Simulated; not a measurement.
# Run report: Cs2KLaF6, single-point calculation

Cs2KLaF6 (10 atoms in the cell), computed with DFT PBE, scalar-relativistic, plane waves, PAW, no spin polarisation.

The structure derives from a Materials Project entry. Figures and captions count atoms from 1; the log counts them from 0 in places.

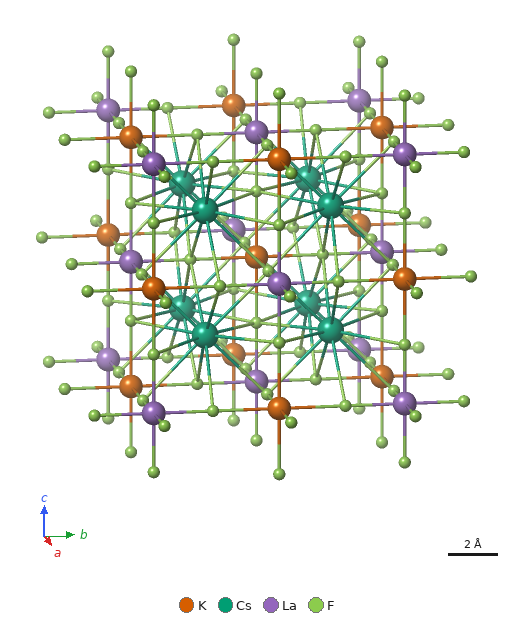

Figure 1. The input geometry (ball-and-stick view of the cell 4 times as large as that of the calculation, set on its symmetry axes, seen slightly off an axis; bonded neighbours outside the cell are drawn too). An atom can appear more than once, as a periodic image.

Input
```yaml
crystal:
  lattice:
    - [0.0, 5.2429172195, 5.2429172195]
    - [5.2429172195, 0.0, 5.2429172195]
    - [5.2429172195, 5.2429172195, 0.0]
  atoms:
    - { symbol: K, position: [0.5, 0.5, 0.5] }
    - { symbol: Cs, position: [0.25, 0.25, 0.25] }
    - { symbol: Cs, position: [0.75, 0.75, 0.75] }
    - { symbol: La, position: [0.0, 0.0, 0.0] }
    - { symbol: F, position: [0.76381, 0.23619, 0.23619] }
    - { symbol: F, position: [0.23619, 0.76381, 0.76381] }
    - { symbol: F, position: [0.23619, 0.76381, 0.23619] }
    - { symbol: F, position: [0.76381, 0.23619, 0.76381] }
    - { symbol: F, position: [0.23619, 0.23619, 0.76381] }
    - { symbol: F, position: [0.76381, 0.76381, 0.23619] }
basis:
  ecutwfc: 420
  fft_grid_basis: typed
kpoints:
  mp_grid: { grid: [6, 6, 6] }
hamiltonian:
  xc: pbe
  pseudopotentials: { kind: paw }
scf:
  occupations: { method: gaussian, width: 0.05 }
output:
  forces: true
  stress: true
  eigenvalues: true
  bader: true
  write_density: true
  volumetric_format: npy
  elf: true
```

Hardware: 2 threads of Arm Neoverse N1, 98 GiB of memory available, shared host.

Launched with:
```bash
dft run input.yaml --threads 2 --pin off --max-ram 4096MiB --backend cpu --events-out ev --progress --plain --runs-dir out
```

What the program printed
```
Engine: dft, aarch64-unknown-linux-gnu
Pseudopotentials: kind: paw
Pseudopotential: K, paw, valence charge 9, recommended cutoff 420 eV (normal), K.paw
Pseudopotential: Cs, paw, valence charge 9, recommended cutoff 420 eV (normal), Cs.paw
Pseudopotential: La, paw, valence charge 11, recommended cutoff 420 eV (normal), La.paw
Pseudopotential: F, paw, valence charge 7, recommended cutoff 420 eV (normal), F.paw
Functional definition: PBE
  parameter kappa = 0.804
  parameter beta = 0.06672455060314922
  exchange = pbe_x(kappa = kappa, mu = beta*pi^2/3)
  correlation = pbe_c(beta = beta)
Crystal: 10 atoms, lattice volume = 288.237 Å³
Basis set: ecut = 420 eV, 5673 PW (Γ), exchange–correlation on 100×100×100 points (8 copies of the dense FFT grid, shifted against one another)
Bands: 50, of which v1, the nominal top of the filled ones, is band 40 counted from 1 (39 counted from 0)
Symmetry: 48 space group operations
Space group: Fm-3m (ITA 225), of the structure as read, at distance tolerance 6.6e-5 Å
k-points: 16 of 216
Non-local potential: K, projectors of the file, l = 0: 3, l = 1: 2, l = 2: 2
Non-local potential: Cs, projectors of the file, l = 0: 3, l = 1: 2, l = 2: 2, l = 3: 2
Non-local potential: La, projectors of the file, l = 0: 3, l = 1: 2, l = 2: 2, l = 3: 3
Non-local potential: F, projectors of the file, l = 0: 2, l = 1: 2, l = 2: 1
PAW form: soft (Blöchl's): semilocal exchange-correlation on the pseudo side does not see the compensation charge
PAW one-centre angular grid: K, 110 points (default); XC on 64 Gauss nodes
PAW one-centre angular grid: Cs, 194 points (default); XC on 64 Gauss nodes
PAW one-centre angular grid: La, 590 points (default); XC on 64 Gauss nodes
PAW one-centre angular grid: F, 110 points (default); XC on 64 Gauss nodes
Initial density: superposition of atomic densities (neutral atoms: chi_scale 0, normalization atom), corrected by the library's trained network
Initial wavefunctions: pseudopotential atomic-orbital guess
Functional: x = pbe(κ = 0.804, μ = 0.2195149727645171), c = pbe(β = 0.06672455060314922)
SCF iter   1: F=—  HF=-23995.024209 eV  |F-HF|=—  |Δ(HF+E_count)|=         —  Δρ=9.82e-4  dr2=7.01e-3  ethr=1.77e-3  ⟨swp⟩=7.8  Hψ=3538  notcnv=0
preconditioner: auto → Resta (q_TF=auto, 2.204 Å⁻¹)  ε∞=3.2  [insulator: Δε(μ)=5.506 eV  Ē_g=12.978 eV  σ=0.050 eV  W_gap=1.00  n_scr=58 (ndim 8)  ℏωp=19.1 eV  f_vac=0.181  D(μ)=0.00/eV (n_scr^D=0)  ε∞_Penn≈3.2]
SCF iter   2: F=—  HF=-23995.023052 eV  |F-HF|=—  |Δ(HF+E_count)|=   1.16e-3  Δρ=6.45e-4  dr2=1.46e-3  ethr=8.77e-6  ⟨swp⟩=2.2  Hψ=1690  notcnv=0  defer=14
SCF iter   3: F=—  HF=-23995.022966 eV  |F-HF|=—  |Δ(HF+E_count)|=   8.54e-5  Δρ=3.96e-4  dr2=4.98e-4  ethr=1.83e-6  ⟨swp⟩=2.0  Hψ=1366  notcnv=0  defer=14
SCF iter   4: F=—  HF=-23995.022909 eV  |F-HF|=—  |Δ(HF+E_count)|=   5.71e-5  Δρ=1.10e-4  dr2=4.38e-5  ethr=6.22e-7  ⟨swp⟩=2.0  Hψ=1005  notcnv=0  defer=14
SCF iter   5: F=—  HF=-23995.022924 eV  |F-HF|=—  |Δ(HF+E_count)|=   1.46e-5  Δρ=2.06e-5  dr2=1.42e-6  ethr=5.47e-8  ⟨swp⟩=2.0  Hψ=1351  notcnv=0  defer=14
SCF iter   6: F=-23995.022925 eV  HF=-23995.022925 eV  |F-HF|=3.90e-8  |Δ(HF+E_count)|=   1.45e-6  Δρ=6.32e-6  dr2=9.76e-8  ethr=1.25e-10  ⟨swp⟩=11.0  Hψ=4374  notcnv=0
SCF 1 converged in 6 iterations: F = -23995.022925 eV  dr2 = 9.76e-8
  greatest PAW one-centre occupation: 0.987 electrons in one spin orbital (limit 2), on the K atom at site 0 (counted from 0), in its partial waves of l = 0
```

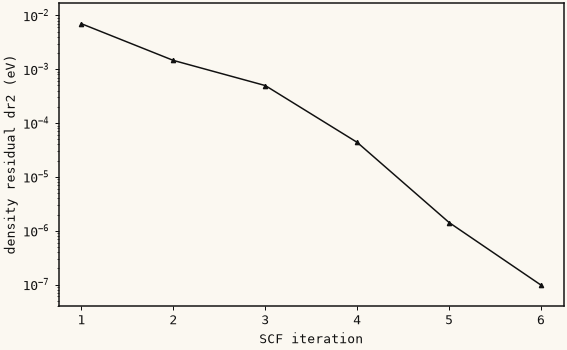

Figure 2. Convergence of the self-consistent field: density residual dr2 against the SCF iteration. The residual falls at every step.

```
SCF converged after 6 iterations
Free energy (F): -23995.022925 eV
Harris-Foulkes:  -23995.022925 eV  (|F-HF|=3.90e-8)
Internal energy: -23995.022925 eV  (E = F + TS)
E sigma→0 (E₀):  -23995.022925 eV
Fermi energy:    2.911447 eV
--- Per-component energies (eV) ---
  E_band       = -607.866259
  E_kinetic    = 1957.655928
  E_local      = -6195.551592  (includes V_loc(G=0)·N_el)
  E_nonlocal   = 607.575413
  E_hartree    = 2364.508446
  E_xc         = -1102.239322
  E_vxc        = -1178.581721  (∫ρ·V_xc dr)
  E_paw        = -17532.652929  (= ΣΔE_a)
  E_vpaw       = -527.977695  (= ΣTr[D̂ρ^β])
  E_aug_tail   = 0.012321  (compensation charges beyond the density's cutoff)
  E_ewald      = -4094.331189
  E_smearing   = -0.000000  (= −TS)
  E_closure    = 0.000000  (closes the sum)
  Σ components = -23995.022925   (vs F -23995.022925, Δ=0.00e0)
--- Forces (eV/Å), atoms counted from 1 ---
  atom   1  K      0.00000000     0.00000000    -0.00000000
  atom   2  Cs     0.00000000    -0.00000000     0.00000000
  atom   3  Cs    -0.00000000    -0.00000000    -0.00000000
  atom   4  La    -0.00000000     0.00000000     0.00000000
  atom   5  F     -0.95924546    -0.00000000     0.00000000
  atom   6  F      0.95924546     0.00000000     0.00000000
  atom   7  F      0.00000000    -0.95924546     0.00000000
  atom   8  F     -0.00000000     0.95924546    -0.00000000
  atom   9  F      0.00000000     0.00000000    -0.95924546
  atom  10  F      0.00000000    -0.00000000     0.95924546
  max |Σ_I F_I| component: 6.66e-16 eV/Å
--- Stress (GPa, compression-positive) ---
       -4.587263      -0.000000       0.000000
       -0.000000      -4.587263       0.000000
        0.000000      -0.000000      -4.587263
  P = ⅓ Tr σ = -4.5873 GPa (-45.873 kbar)
--- Band table (eV; the first three rows and the last of 16) ---
  k-point 0: bands = ["-28.8918", "-25.6506", "-18.7466", "-18.7466", "-18.7466", "-18.6463", "-18.6241", "-18.6241", "-18.4844", "-18.4231", "-12.3106", "-12.3106", "-12.3106", "-9.1426", "-9.1426", "-9.1426", "-5.3387", "-5.3387", "-5.3387", "-5.2443", "-5.2443", "-5.2443", "-0.8686", "-0.8686", "-0.7359", "-0.4541", "-0.4541", "-0.4541", "-0.0822", "-0.0822", "-0.0822", "-0.0677", "-0.0677", "-0.0677", "-0.0108", "-0.0108", "-0.0108", "0.1553", "0.1553", "0.1553", "5.6670", "5.7788", "5.9010", "5.9010", "5.9010", "6.0632", "6.0632", "6.0632", "7.3306", "7.3306"]
  k-point 1: bands = ["-28.8918", "-25.6506", "-18.7497", "-18.7447", "-18.7447", "-18.6357", "-18.6261", "-18.6261", "-18.4849", "-18.4307", "-12.3099", "-12.3096", "-12.3096", "-9.1442", "-9.1442", "-9.1439", "-5.3303", "-5.3303", "-5.3234", "-5.2484", "-5.2484", "-5.2441", "-0.8537", "-0.8537", "-0.7010", "-0.4724", "-0.4469", "-0.4469", "-0.1227", "-0.0911", "-0.0911", "-0.0717", "-0.0717", "-0.0575", "-0.0571", "-0.0332", "-0.0332", "0.1408", "0.1408", "0.1442", "5.7793", "5.8717", "5.9003", "5.9003", "5.9014", "6.0621", "6.0621", "6.0622", "7.3319", "7.3341"]
  k-point 2: bands = ["-28.8918", "-25.6506", "-18.7546", "-18.7409", "-18.7409", "-18.6303", "-18.6303", "-18.6143", "-18.4836", "-18.4496", "-12.3085", "-12.3077", "-12.3077", "-9.1472", "-9.1472", "-9.1464", "-5.3088", "-5.3088", "-5.2896", "-5.2614", "-5.2614", "-5.2468", "-0.8216", "-0.8216", "-0.6199", "-0.4951", "-0.4291", "-0.4291", "-0.2153", "-0.1611", "-0.1388", "-0.1388", "-0.0771", "-0.0771", "-0.0478", "-0.0478", "-0.0322", "0.1045", "0.1045", "0.1176", "5.7797", "5.8990", "5.8990", "5.9022", "6.0525", "6.0600", "6.0600", "6.4214", "7.3437", "7.3437"]
  k-point 15: bands = ["-28.8918", "-25.6506", "-18.7581", "-18.7509", "-18.7429", "-18.6301", "-18.6271", "-18.5726", "-18.4847", "-18.4788", "-12.3098", "-12.3094", "-12.3079", "-9.1472", "-9.1430", "-9.1428", "-5.3143", "-5.3085", "-5.2955", "-5.2535", "-5.2276", "-5.2177", "-0.9652", "-0.8424", "-0.5957", "-0.5702", "-0.4604", "-0.3806", "-0.1917", "-0.1395", "-0.1347", "-0.1272", "-0.1248", "-0.1113", "-0.0524", "-0.0011", "-0.0002", "0.0138", "0.0748", "0.1309", "5.7837", "5.8998", "5.8998", "5.9001", "6.0560", "6.0608", "6.0620", "7.2120", "7.2614", "7.3924"]
--- Bader charges: 10 sites ---
  site symbol  charge [e]  shift [e]
     0      K      0.8953     0.0000
     1     Cs      0.9269     0.0000
     2     Cs      0.9269     0.0000
     3     La      2.2628     0.0000
     4      F     -0.8353     0.0000
     5      F     -0.8353     0.0000
     6      F     -0.8353     0.0000
     7      F     -0.8353     0.0000
     8      F     -0.8353     0.0000
     9      F     -0.8353     0.0000
  estimated error of the sums over rays = 9.6e-5 e
```

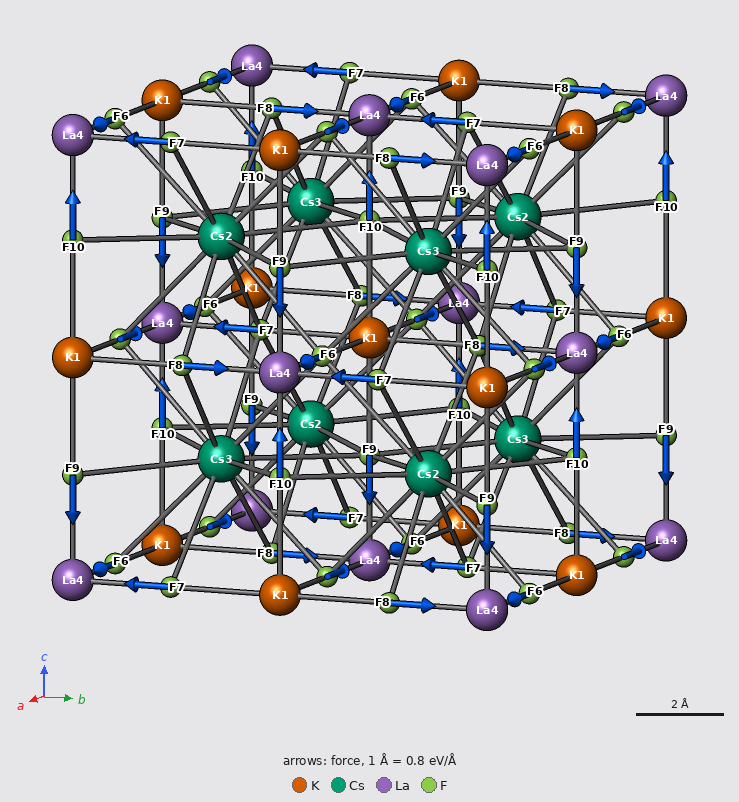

Figure 3. Forces on the atoms as blue arrows (ball-and-stick view of the cell 4 times as large as that of the calculation, set on its symmetry axes, seen slightly off an axis; atoms are numbered from 1 in the order of the input). The largest act on all 6 F atoms (0.96 eV/Å). The geometry is not a stationary point of this energy.

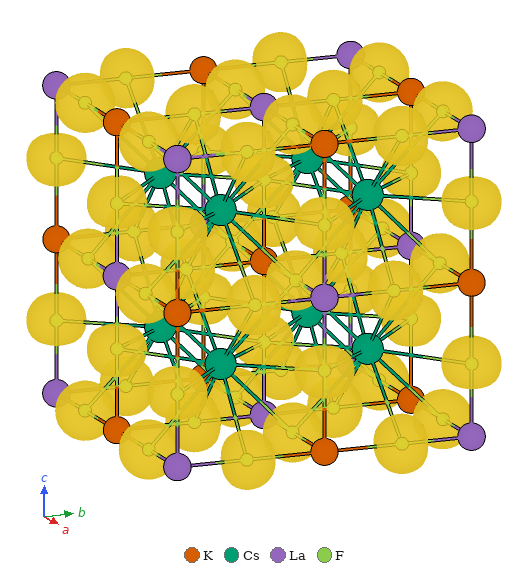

Figure 4. Isosurface of the ELF at 0.6 (yellow), seen slightly off an axis. Only the valence region is drawn (cores and ρ < 0.01 e/Å³ removed). Sticks mark near contacts. The outline is the cell set on symmetry axes. Values along the shortest contacts: La–F (2.48 Å): the ELF is about 0.20 at the midpoint, which marks two separate closed shells. Core electrons are frozen (PAW), so the fields are smoothed inside the atomic spheres.

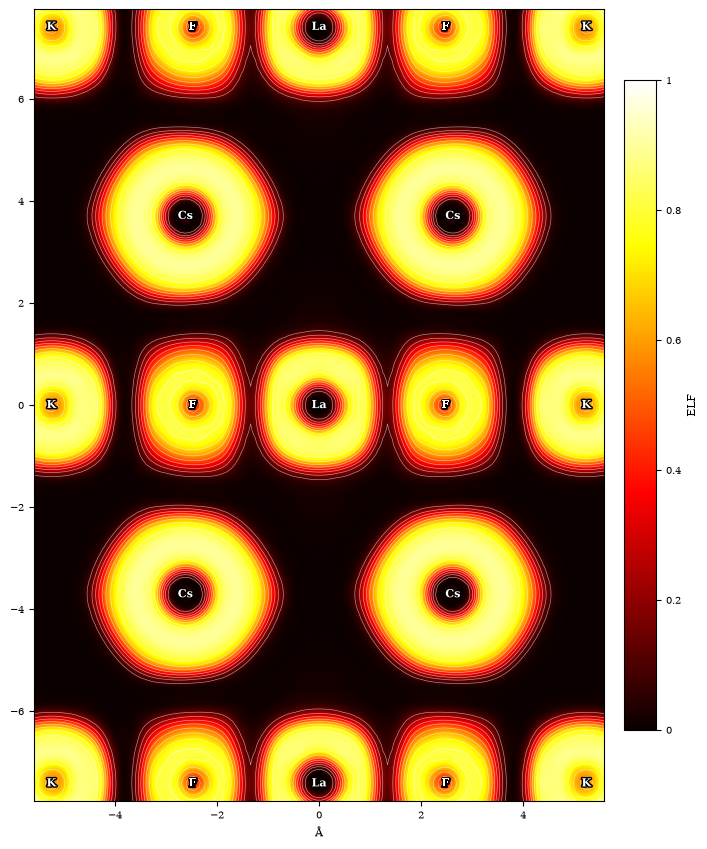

Figure 5. Electron localisation function on the (011) plane of the conventional cell. Atoms in the plane: K, Cs, La and F. La–F (2.48 Å): the ELF is about 0.20 at the midpoint (a closed-shell, largely ionic contact). K–F (2.77 Å): the ELF is about 0 at the midpoint (a largely ionic contact). The strong features right at K, Cs and La lie inside the PAW spheres (semicore, d or f shells) and say nothing about bonding.

Summary

- outcome: converged
- space group (tolerance 0.01 Å): Fm-3m (225)
- electrons treated: 80
- free energy: −23995.0229 eV
- Fermi energy: 2.911 eV
- gap on the k-point mesh: 5.51 eV
- pressure: −4.59 GPa
- largest force (length of the vector): 0.959 eV/Å
- wall time: 55 s (CPU time 1.8 min)
- peak memory: 0.66 GiB
